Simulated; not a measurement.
## The complex O_C-V_Si (Si site 1) basal in SiC (P6_3mc) at charge 0

How does the lattice of SiC (P6_3mc) respond to O_C-V_Si (Si site 1) basal at charge 0, and which states lie at the filling edge? The model is a cell of 96 host atoms with 1 site emptied and 1 O put on a site of the host.

Method: plane-wave PAW DFT, PBE; relaxation and single points of a defect supercell.

**1. The starting structure**

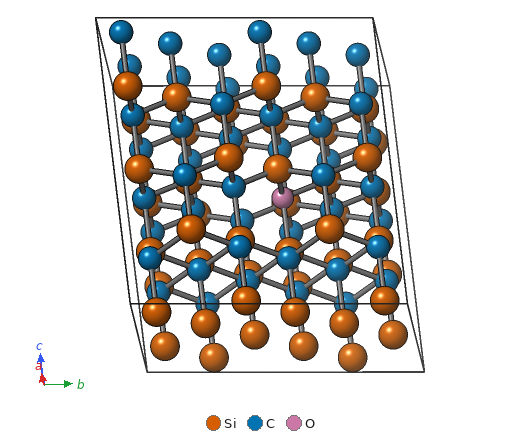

The starting structure, seen from a free direction (silicon orange, carbon blue, oxygen pink).

The cell holds 95 atoms: 47 Si, 47 C and 1 O. Cell: a = 10.718 Å, b = 10.718 Å, c = 10.129 Å, α = 90.0°, β = 90.0°, γ = 120.0°. It derives from SiC (space group P6_3mc). Nearest the centre at fractional (0.583, 0.583, 0.469): O91 at 0.95 Å, C45 at 2.38 Å, C67 at 2.38 Å, Si73 at 2.38 Å, Si74 at 2.38 Å, C87 at 2.39 Å, Si76 at 2.39 Å, C84 at 2.99 Å.

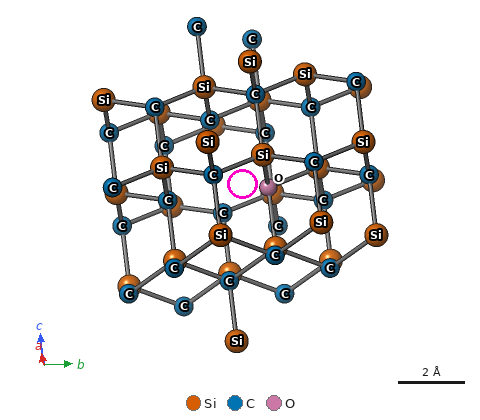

The atoms within 5 Å of the centre. A ring marks the centre wherever it is empty.

The host's dielectric constants go in as inputs: (7.02, 7.02, 7.32) for the electrons alone, (10.34, 10.34, 11.03) with the ions, from a response run on this crystal (DFPT, PBE) at that run's own cell.

The cell's shortest repeat is 10.1 Å.

Spin is on, and the cell's moment is fixed at 2 μB.

**2. Relaxation, PBE**

Random displacements of about 0.05 Å break the site symmetry at the start, so that the relaxation can reach a distorted minimum if there is one. Forces are taken at the zone centre alone. The moment is locked at 2 μB to get this spin state; other moments, where tried, are runs of their own.

The input, q0_M2.relax_smeared/input.yaml:

```yaml
crystal:
  lattice:
    - [9.28237719, 5.35918297, 0.0]
    - [-9.28237719, 5.35918297, 0.0]
    - [0.0, 0.0, 10.12929976]
  atoms:
    - { symbol: Si, position: [0.0, 0.0, 0.49984705] }
    - { symbol: Si, position: [0.16666667, 0.33333333, 0.49984705] }
    - { symbol: Si, position: [0.33333333, 0.16666667, 0.49984705] }
[... 5 atom lines left out ...]
    - { symbol: Si, position: [0.33333333, 0.33333333, 0.74990194] }
[... 4 atom lines left out ...]
    - { symbol: C, position: [0.16666667, 0.33333333, 0.18730022] }
    - { symbol: C, position: [0.33333333, 0.16666667, 0.18730022] }
[... 1 atom line left out ...]
    - { symbol: C, position: [0.16666667, 0.33333333, 0.68730009] }
    - { symbol: C, position: [0.33333333, 0.16666667, 0.68730009] }
[... 1 atom line left out ...]
    - { symbol: C, position: [0.16666667, 0.16666667, 0.43794092] }
[... 4 atom lines left out ...]
    - { symbol: Si, position: [0.0, 0.5, 0.49984705] }
[... 1 atom line left out ...]
    - { symbol: Si, position: [0.33333333, 0.66666667, 0.49984705] }
    - { symbol: Si, position: [0.0, 0.83333333, 0.24990202] }
[... 1 atom line left out ...]
    - { symbol: Si, position: [0.33333333, 0.5, 0.24990202] }
[... 8 atom lines left out ...]
    - { symbol: C, position: [0.33333333, 0.66666667, 0.18730022] }
[... 2 atom lines left out ...]
    - { symbol: C, position: [0.33333333, 0.66666667, 0.68730009] }
    - { symbol: C, position: [0.0, 0.83333333, 0.43794092] }
    - { symbol: C, position: [0.16666667, 0.66666667, 0.43794092] }
    - { symbol: C, position: [0.33333333, 0.5, 0.43794092] }
[... 3 atom lines left out ...]
    - { symbol: Si, position: [0.5, 0.0, 0.49984705] }
    - { symbol: Si, position: [0.66666667, 0.33333333, 0.49984705] }
[... 1 atom line left out ...]
    - { symbol: Si, position: [0.5, 0.33333333, 0.24990202] }
[... 1 atom line left out ...]
    - { symbol: Si, position: [0.83333333, 0.0, 0.24990202] }
[... 7 atom lines left out ...]
    - { symbol: C, position: [0.66666667, 0.33333333, 0.18730022] }
[... 2 atom lines left out ...]
    - { symbol: C, position: [0.66666667, 0.33333333, 0.68730009] }
[... 1 atom line left out ...]
    - { symbol: C, position: [0.5, 0.33333333, 0.43794092] }
    - { symbol: C, position: [0.66666667, 0.16666667, 0.43794092] }
    - { symbol: C, position: [0.83333333, 0.0, 0.43794092] }
[... 3 atom lines left out ...]
    - { symbol: Si, position: [0.66666667, 0.83333333, 0.49984705] }
    - { symbol: Si, position: [0.83333333, 0.66666667, 0.49984705] }
    - { symbol: Si, position: [0.5, 0.83333333, 0.24990202] }
    - { symbol: Si, position: [0.66666667, 0.66666667, 0.24990202] }
    - { symbol: Si, position: [0.83333333, 0.5, 0.24990202] }
    - { symbol: Si, position: [0.5, 0.66666667, 0.74990194] }
    - { symbol: Si, position: [0.66666667, 0.5, 0.74990194] }
    - { symbol: Si, position: [0.83333333, 0.83333333, 0.74990194] }
    - { symbol: Si, position: [0.5, 0.5, 0.99984698] }
[... 2 atom lines left out ...]
    - { symbol: C, position: [0.5, 0.5, 0.18730022] }
    - { symbol: C, position: [0.66666667, 0.83333333, 0.18730022] }
    - { symbol: C, position: [0.83333333, 0.66666667, 0.18730022] }
    - { symbol: C, position: [0.5, 0.5, 0.68730009] }
    - { symbol: C, position: [0.66666667, 0.83333333, 0.68730009] }
    - { symbol: C, position: [0.83333333, 0.66666667, 0.68730009] }
    - { symbol: C, position: [0.5, 0.83333333, 0.43794092] }
    - { symbol: O, position: [0.66666667, 0.66666667, 0.43794092] }
    - { symbol: C, position: [0.83333333, 0.5, 0.43794092] }
[... 2 atom lines left out ...]
    - { symbol: C, position: [0.83333333, 0.83333333, 0.93794079] }
  host:
    repeats: [2, 2, 1]
    atoms:
      - { symbol: Si, position: [0.0, 0.0, 0.49984705] }
      - { symbol: Si, position: [0.33333333, 0.66666667, 0.49984705] }
      # ... 22 more atoms of the perfect host
basis:
  ecutwfc: 420
  xc_grid: 2
hamiltonian:
  xc: pbe
kpoints:
  mp_grid: { grid: [1, 1, 1] }
magnetization:
  spin_polarized: true
  initial_magnetization: 2
  spin_locking: { lock_magnetization: hard }
scf:
  occupations: { method: fermi_dirac, width: 0.01 }
  max_iter: 60
output:
  forces: true
  charged_corrections:
    epsilon: [7.02, 7.02, 7.32]
    static_epsilon: [10.34, 10.34, 11.03]
    defect_position: [0.583333, 0.583333, 0.468894]
relax:
  f_tol: 0.01
  max_steps: 80
  random_displacement: { amplitude: 0.05, seed: 681 }
checkpoint:
  write: "../q0_M2.relax_smeared.run"
  compress: false
  write_wavefunctions: true
  write_every: 100000
```

Command:

```console
$ dft run input.yaml --threads 4 --pin off --max-ram 9420MiB --backend cpu --events-out ev --progress --plain --runs-dir out
```

Numbers of over 12 decimals in the logs are rounded to 6 here.

Log:

```text
[... repeated set-up lines and file paths are left out, and long positions are rounded to six places ...]
Engine: dft, aarch64-unknown-linux-gnu
Pseudopotentials: kind: paw
Pseudopotential: Si, paw, valence charge 4, recommended cutoff 420 eV (normal), Si.paw
Pseudopotential: C, paw, valence charge 4, recommended cutoff 420 eV (normal), C.paw
Pseudopotential: O, paw, valence charge 6, recommended cutoff 420 eV (normal), O.paw
Functional definition: PBE
  parameter kappa = 0.804
  parameter beta = 0.066725
  exchange = pbe_x(kappa = kappa, mu = beta*pi^2/3)
  correlation = pbe_c(beta = beta)
Crystal: 95 atoms, lattice volume = 1007.783 Å³
Basis set: ecut = 420 eV, 19671 PW (Γ), exchange–correlation on 144×144×144 points (8 copies of the dense FFT grid, shifted against one another)
Bands: 287, of which v1, the nominal top of the filled ones, is band 191 counted from 1 (190 counted from 0)
Symmetry: 1 space group operations
k-points: 1
Non-local potential: Si, projectors of the file, l = 0: 2, l = 1: 2, l = 2: 2
Non-local potential: C, projectors of the file, l = 0: 2, l = 1: 2, l = 2: 1
Non-local potential: O, projectors of the file, l = 0: 2, l = 1: 2, l = 2: 1
PAW form: soft (Blöchl's): semilocal exchange-correlation on the pseudo side does not see the compensation charge
PAW one-centre angular grid: Si, 110 points (default); XC on 64 Gauss nodes
PAW one-centre angular grid: C, 110 points (default); XC on 64 Gauss nodes
PAW one-centre angular grid: O, 110 points (default); XC on 64 Gauss nodes
Initial density: superposition of atomic densities (chi_scale 0.1, normalization cell, long waves kept (reshape's long-wave potential 0.51 eV rms))
Starting moments: Σ|m| = 2 μB on 95 of 95 sites
Initial wavefunctions: pseudopotential atomic-orbital guess
Functional: x = pbe(κ = 0.804, μ = 0.219515), c = pbe(β = 0.066725)
SCF iter   1: F=—  HF=-42346.944515 eV  |F-HF|=—  |Δ(HF+E_count)|=         —  Δρ=8.11e-2 (↑7.69e-2 ↓8.11e-2)  dr2=3.47e2  dr2_m=7.13e-1  M=2.000 μB ∫|m|=2.019 μB  β_m=0.30  ethr=3.10e-3  ⟨swp⟩=7.0  Hψ=2623  notcnv=0  defer=94
preconditioner: auto → Resta (q_TF=auto, 2.321 Å⁻¹)  ε∞=4.3  [insulator: Δε(μ)=0.052 eV  Ē_g=12.619 eV  σ=0.010 eV  W_gap=0.86  n_scr=210 (ndim 8)  ℏωp=22.9 eV  f_vac=0.000  D(μ)=13.04/eV (n_scr^D=70)  ε∞_Penn≈4.3]
spin=Collinear: Resta preconditioning applied to the charge; magnetization (m = ρ↑ − ρ↓) channel mixes plain (no charge-response kernel on spin).
SCF iter   2: F=—  HF=-42279.930852 eV  |F-HF|=—  |Δ(HF+E_count)|=    6.70e1  Δρ=4.28e-2 (↑4.18e-2 ↓4.28e-2)  dr2=8.91e1  dr2_m=3.91e-1  M=2.000 μB ∫|m|=2.035 μB  β_m=0.43  ethr=3.10e-3  ⟨swp⟩=4.0  Hψ=1338  notcnv=0  defer=178
SCF iter   3: F=—  HF=-42257.234900 eV  |F-HF|=—  |Δ(HF+E_count)|=    2.27e1  Δρ=1.77e-2 (↑1.77e-2 ↓1.73e-2)  dr2=1.17e1  dr2_m=5.80e-2  M=2.000 μB ∫|m|=2.081 μB  β_m=0.43  ethr=3.10e-3  ⟨swp⟩=3.0  Hψ=1101  notcnv=0  defer=178
SCF iter   4: F=—  HF=-42255.132594 eV  |F-HF|=—  |Δ(HF+E_count)|=    2.10e0  Δρ=8.65e-3 (↑8.65e-3 ↓8.58e-3)  dr2=2.25e0  dr2_m=1.36e-2  M=2.000 μB ∫|m|=2.136 μB  β_m=0.68  ethr=3.08e-3  ⟨swp⟩=3.0  Hψ=930  notcnv=0  defer=178
SCF iter   5: F=—  HF=-42254.906087 eV  |F-HF|=—  |Δ(HF+E_count)|=   2.27e-1  Δρ=2.14e-3 (↑1.74e-3 ↓2.14e-3)  dr2=2.12e-1  dr2_m=1.64e-3  M=2.000 μB ∫|m|=2.177 μB  β_m=0.66  ethr=5.89e-4  ⟨swp⟩=3.5  Hψ=895  notcnv=0  defer=178
SCF iter   6: F=—  HF=-42254.896555 eV  |F-HF|=—  |Δ(HF+E_count)|=   9.53e-3  Δρ=1.07e-3 (↑7.15e-4 ↓1.07e-3)  dr2=2.96e-2  dr2_m=1.02e-3  M=2.000 μB ∫|m|=2.183 μB  β_m=0.70  ethr=5.56e-5  ⟨swp⟩=2.5  Hψ=837  notcnv=0  defer=178
SCF iter   7: F=—  HF=-42254.898796 eV  |F-HF|=—  |Δ(HF+E_count)|=   2.24e-3  Δρ=4.34e-4 (↑2.34e-4 ↓4.34e-4)  dr2=3.89e-3  dr2_m=2.63e-4  M=2.000 μB ∫|m|=2.185 μB  β_m=0.85  ethr=7.74e-6  ⟨swp⟩=4.0  Hψ=804  notcnv=0  defer=178
SCF iter   8: F=—  HF=-42254.900267 eV  |F-HF|=—  |Δ(HF+E_count)|=   1.47e-3  Δρ=1.30e-4 (↑8.94e-5 ↓1.30e-4)  dr2=6.80e-4  dr2_m=2.46e-5  M=2.000 μB ∫|m|=2.188 μB  β_m=0.80  ethr=1.02e-6  ⟨swp⟩=2.0  Hψ=792  notcnv=0  defer=178
SCF iter   9: F=—  HF=-42254.901278 eV  |F-HF|=—  |Δ(HF+E_count)|=   1.01e-3  Δρ=4.62e-5 (↑3.61e-5 ↓4.62e-5)  dr2=8.99e-5  dr2_m=3.06e-6  M=2.000 μB ∫|m|=2.189 μB  β_m=0.74  ethr=1.78e-7  ⟨swp⟩=2.5  Hψ=822  notcnv=0  defer=178
SCF iter  10: F=—  HF=-42254.901280 eV  |F-HF|=—  |Δ(HF+E_count)|=   1.95e-6  Δρ=1.21e-5 (↑1.21e-5 ↓1.12e-5)  dr2=4.37e-6  dr2_m=2.12e-7  M=2.000 μB ∫|m|=2.189 μB  β_m=0.78  ethr=2.35e-8  ⟨swp⟩=2.0  Hψ=778  notcnv=0  defer=178
SCF iter  11: F=-42254.901281 eV  HF=-42254.901281 eV  |F-HF|=6.68e-8  |Δ(HF+E_count)|=   1.23e-6  Δρ=4.81e-6 (↑4.81e-6 ↓3.57e-6)  dr2=5.88e-7  dr2_m=2.01e-8  M=2.000 μB ∫|m|=2.189 μB  ethr=6.54e-10  ⟨swp⟩=4.0  Hψ=1357  notcnv=0
SCF 1 converged in 11 iterations: F = -42254.901281 eV  dr2 = 5.88e-7
  greatest PAW one-centre occupation: 0.865 electrons in one spin orbital (limit 2), on the O atom at site 90 (counted from 0), in its partial waves of l = 0
relax step   1: F+E_penalty+E_count = -42254.90128080 eV  Δ(F+E_penalty+E_count) = +0.000e0 eV  max|allowed force component| = 2.502e0 eV/Å  Δτ_max = 0.0000 Å  (11 SCF iters, dr2 threshold 2.50e-6 eV, accepted)
[... the SCF cycles and remarks between the steps are left out from here to the last step ...]
relax step   2: F+E_penalty+E_count = -42257.82030130 eV  Δ(F+E_penalty+E_count) = -2.919e0 eV  max|allowed force component| = 1.500e0 eV/Å  Δτ_max = 0.1980 Å  (6 SCF iters, dr2 threshold 1.00e-4 eV, accepted)
relax step   3: F+E_penalty+E_count = -42258.90250137 eV  Δ(F+E_penalty+E_count) = -1.082e0 eV  max|allowed force component| = 1.951e-1 eV/Å  Δτ_max = 0.1077 Å  (7 SCF iters, dr2 threshold 1.00e-4 eV, accepted)
relax step   4: F+E_penalty+E_count = -42258.90945012 eV  Δ(F+E_penalty+E_count) = -6.949e-3 eV  max|allowed force component| = 1.117e-1 eV/Å  Δτ_max = 0.0199 Å  (6 SCF iters, dr2 threshold 2.38e-6 eV, accepted)
relax step   5: F+E_penalty+E_count = -42258.91200362 eV  Δ(F+E_penalty+E_count) = -2.554e-3 eV  max|allowed force component| = 1.923e-2 eV/Å  Δτ_max = 0.0070 Å  (5 SCF iters, dr2 threshold 7.79e-7 eV, accepted)
SCF iter   1: F=—  HF=-42258.911070 eV  |F-HF|=—  |Δ(HF+E_count)|=         —  Δρ=3.09e-5 (↑2.88e-5 ↓3.09e-5)  dr2=3.20e-5  dr2_m=9.27e-7  M=2.000 μB ∫|m|=2.182 μB  β_m=0.30  ethr=7.29e-8  ⟨swp⟩=4.0  Hψ=1326  notcnv=0  defer=178
SCF iter   2: F=—  HF=-42258.912044 eV  |F-HF|=—  |Δ(HF+E_count)|=   9.74e-4  Δρ=2.12e-5 (↑2.01e-5 ↓2.12e-5)  dr2=1.43e-5  dr2_m=4.75e-7  M=2.000 μB ∫|m|=2.182 μB  β_m=0.61  ethr=8.38e-9  ⟨swp⟩=1.5  Hψ=663  notcnv=0  defer=178
SCF iter   3: F=—  HF=-42258.912041 eV  |F-HF|=—  |Δ(HF+E_count)|=   2.99e-6  Δρ=3.52e-6 (↑3.18e-6 ↓3.52e-6)  dr2=3.58e-7  dr2_m=1.07e-8  M=2.000 μB ∫|m|=2.182 μB  β_m=0.63  ethr=3.73e-9  ⟨swp⟩=2.0  Hψ=778  notcnv=0  defer=178
iter 4 did not close the SCF: its close was put off for a magnetic moment that had not settled (scf_convergence_deferred on its scf_iter line)
SCF iter   4: F=-42258.912041 eV  HF=-42258.912041 eV  |F-HF|=1.14e-8  |Δ(HF+E_count)|=   1.62e-8  Δρ=1.54e-6 (↑1.23e-6 ↓1.54e-6)  dr2=6.86e-8  dr2_m=2.28e-9  M=2.000 μB ∫|m|=2.182 μB  β_m=0.71  ethr=2.62e-11  ⟨swp⟩=4.0  Hψ=1728  notcnv=0
SCF iter   5: F=-42258.912041 eV  HF=-42258.912041 eV  |F-HF|=5.09e-11  |Δ(HF+E_count)|=   1.00e-8  Δρ=4.21e-7 (↑3.78e-7 ↓4.21e-7)  dr2=6.56e-9  dr2_m=1.73e-10  M=2.000 μB ∫|m|=2.182 μB  ethr=1.79e-11  ⟨swp⟩=2.0  Hψ=1364  notcnv=0
SCF 6 converged in 5 iterations: F = -42258.912041 eV  dr2 = 6.56e-9
relax step   6: F+E_penalty+E_count = -42258.91204138 eV  Δ(F+E_penalty+E_count) = -3.775e-5 eV  max|allowed force component| = 3.437e-3 eV/Å  Δτ_max = 0.0013 Å  (5 SCF iters, accepted)
NSCF: frozen V_eff on 1 k-points
the band table was solved once a step of the walk had ended and its energy, with any forces and stress, was formed, with the checks that follow a solve (2819 applications of the Hamiltonian). They found nothing against the state; [...]
SCF converged after 5 iterations
Magnetization: 2.0000 μB (192.0000 up, 190.0000 down)
Absolute magnetization: 2.1850 μB (∫|ρ↑−ρ↓|, with the PAW one-centre terms)
Spin contamination: 0.0129 ħ² per cell (⟨S²⟩ above its minimum at these occupations)
Per-site moments (μB) at R_I (Å): [(0.000513563, 0.774463), (-0.000682512, 0.754506), (-0.000681993, 0.754505), [... 92 left out ...]
Free energy (F): -42258.912041 eV
Harris-Foulkes:  -42258.912041 eV  (|F-HF|=5.09e-11)
Internal energy: -42258.912041 eV  (E = F + TS)
E sigma→0 (E₀):  -42258.912041 eV
Fermi energy:    10.010027 (↑ 10.431642, ↓ 9.894898) eV
--- Per-component energies (eV) ---
  E_band       = 1210.333566
  E_kinetic    = 6514.798043
  E_local      = -5593.381613  (includes V_loc(G=0)·N_el)
  E_nonlocal   = 2475.125897
  E_hartree    = 1746.495748
  E_xc         = -5016.434487
  E_vxc        = -5213.516717  (∫ρ·V_xc dr)
  E_paw        = -28923.245179  (= ΣΔE_a)
  E_vpaw       = -465.686017  (= ΣTr[D̂ρ^β])
  E_aug_tail   = 0.003076  (compensation charges beyond the density's cutoff)
  E_ewald      = -13462.273527
  E_smearing   = -0.000000  (= −TS)
  E_closure    = 0.000000  (closes the sum)
  Σ components = -42258.912041   (vs F -42258.912041, Δ=0.00e0)
--- Forces (eV/Å), atoms counted from 1 ---
  atom   1  Si     0.00006789     0.00037438     0.00008647
  atom   2  Si    -0.00047057    -0.00038551     0.00130299
  [... 24 atoms left out ...]
  atom  27  Si     0.00000520     0.00029961     0.00138203
  [... 17 atoms left out ...]
  atom  45  C      0.00115333     0.00003791     0.00020885
  [... 21 atoms left out ...]
  atom  67  C      0.00002306     0.00005350    -0.00004787
  [... 5 atoms left out ...]
  atom  73  Si     0.00146147     0.00018116     0.00153278
  atom  74  Si    -0.00168799    -0.00042359     0.00145762
  [... 1 atom left out ...]
  atom  76  Si    -0.00006574     0.00044703    -0.00071933
  [... 7 atoms left out ...]
  atom  84  C     -0.00005574    -0.00075249    -0.00048012
  [... 2 atoms left out ...]
  atom  87  C     -0.00000870     0.00043237     0.00053238
  [... 2 atoms left out ...]
  atom  90  C      0.00085708     0.00007907     0.00027341
  atom  91  O     -0.00013996     0.00072974    -0.00343722
  [... 4 atoms left out ...]
  max |Σ_I F_I| component: 6.13e-5 eV/Å
--- Band table (eV) ---
  k-point 0 ↑: bands = ["-11.4861", "-6.1534", "-5.0746", "-4.9958", [... 279 left out ...] "17.1416", "17.1926", "17.2256", "17.2342"]
  k-point 0 ↓: bands = ["-11.4844", "-6.1390", "-5.0670", "-4.9674", [... 279 left out ...] "17.1525", "17.1963", "17.2350", "17.2380"]
--- Relaxed structure (6 steps of the walk, 6 accepted, 0 SCFs on fresh bases) ---
  F+E_penalty+E_count = -42258.91204138 eV   max|allowed force component| = 3.437e-3 eV/Å
  atoms:
    - { symbol: Si, position: [0.001392, 0.001383, 0.500735] }
    - { symbol: Si, position: [0.167092, 0.333394, 0.500841] }
    [... 24 atoms left out ...]
    - { symbol: Si, position: [0.333132, 0.664643, 0.501086] }
    [... 17 atoms left out ...]
    - { symbol: C, position: [0.316505, 0.498996, 0.432949] }
    [... 21 atoms left out ...]
    - { symbol: C, position: [0.499004, 0.316508, 0.432953] }
    [... 5 atoms left out ...]
    - { symbol: Si, position: [0.669186, 0.838620, 0.499357] }
    - { symbol: Si, position: [0.838638, 0.669179, 0.499356] }
    [... 1 atom left out ...]
    - { symbol: Si, position: [0.668970, 0.668960, 0.245526] }
    [... 7 atoms left out ...]
    - { symbol: C, position: [0.502484, 0.502474, 0.191571] }
    [... 2 atoms left out ...]
    - { symbol: C, position: [0.498354, 0.498343, 0.703480] }
    [... 2 atoms left out ...]
    - { symbol: C, position: [0.501854, 0.831059, 0.437200] }
    - { symbol: O, position: [0.693676, 0.693664, 0.426634] }
    [... 4 atoms left out ...]
```

It took 88 s on 4 threads of Arm Neoverse V1, shared host; peak memory 1.9 GiB; 5.7 min of CPU time.

The steps of the relaxation:

| step | energy less that of the first step (eV) | largest force component (eV/Å) |
| --- | --- | --- |
| 1 | 0.0000 | 2.5021 |
| 2 | -2.9190 | 1.5001 |
| 3 | -4.0012 | 0.1951 |
| 4 | -4.0082 | 0.1117 |
| 5 | -4.0107 | 0.0192 |
| 6 | -4.0108 | 0.0034 |

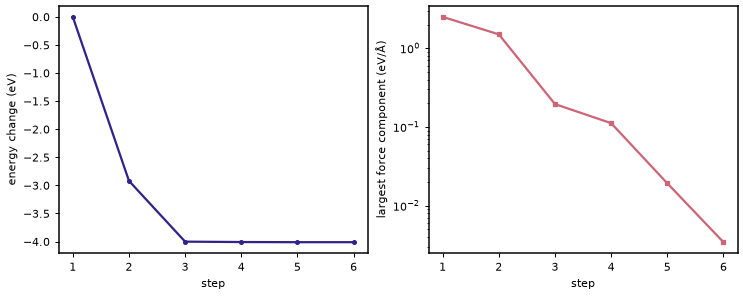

Energy and largest force along the relaxation.

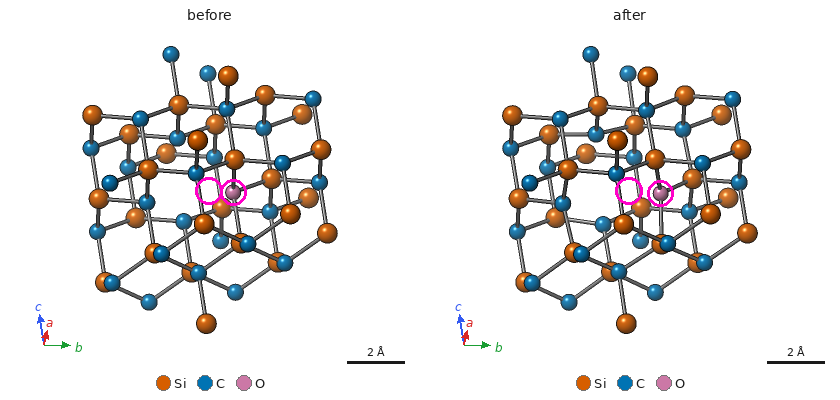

Before and after: the atoms that start within 5 Å of the centre. O91, which moves most, is ringed if it is among them. A ring with no atom in it marks the empty centre.

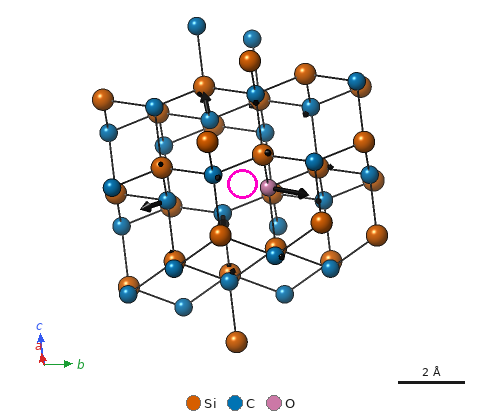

Displacements in the relaxation from the typed sites near the centre, exaggerated; the longest in the cell stands for 0.31 Å. A ring marks the centre wherever it is empty.

The atoms that moved most (Å, from the sites as typed, ahead of the random displacement):

| atom | dx | dy | dz | length |
| --- | --- | --- | --- | --- |
| O91 | 0.000 | 0.289 | -0.114 | 0.311 |
| C45 | -0.147 | -0.096 | -0.050 | 0.182 |
| C67 | 0.147 | -0.096 | -0.050 | 0.182 |
| C87 | 0.000 | -0.018 | 0.165 | 0.166 |
| C84 | 0.000 | 0.026 | 0.044 | 0.051 |
| Si76 | 0.000 | 0.025 | -0.044 | 0.050 |
| Si74 | 0.026 | 0.042 | -0.004 | 0.049 |
| Si73 | -0.026 | 0.042 | -0.004 | 0.049 |

The largest force component ends at 0.0034 eV/Å, within the tolerance of 0.01 eV/Å. The energy fell by 4.01 eV, counted from the randomly displaced start.

The atoms nearest to the centre after the run:

| atom | distance (Å) |
| --- | --- |
| O91 | 1.258 |
| Si73 | 2.431 |
| Si74 | 2.431 |
| Si76 | 2.442 |
| C87 | 2.545 |
| C67 | 2.558 |
| C45 | 2.558 |
| C84 | 2.940 |

(Part 1 of 2 ends here.)

[Logs are printed without paths, hosts, clocks, repeated set-up lines and the standing remarks that a program may print on its own settings, such as how far it seeks lower states.]

[Hosts, paths, dates, database ids (printed as entryN), source tags and the programs' standing remarks are cut or masked in the printed files.]

[A defect's name tells the site on which it was built; relaxed atoms can leave that site.]

[For some hosts the program warned that the k-mesh of the response run may be too coarse for force constants and the static dielectric constant; such warnings are not shown here.]
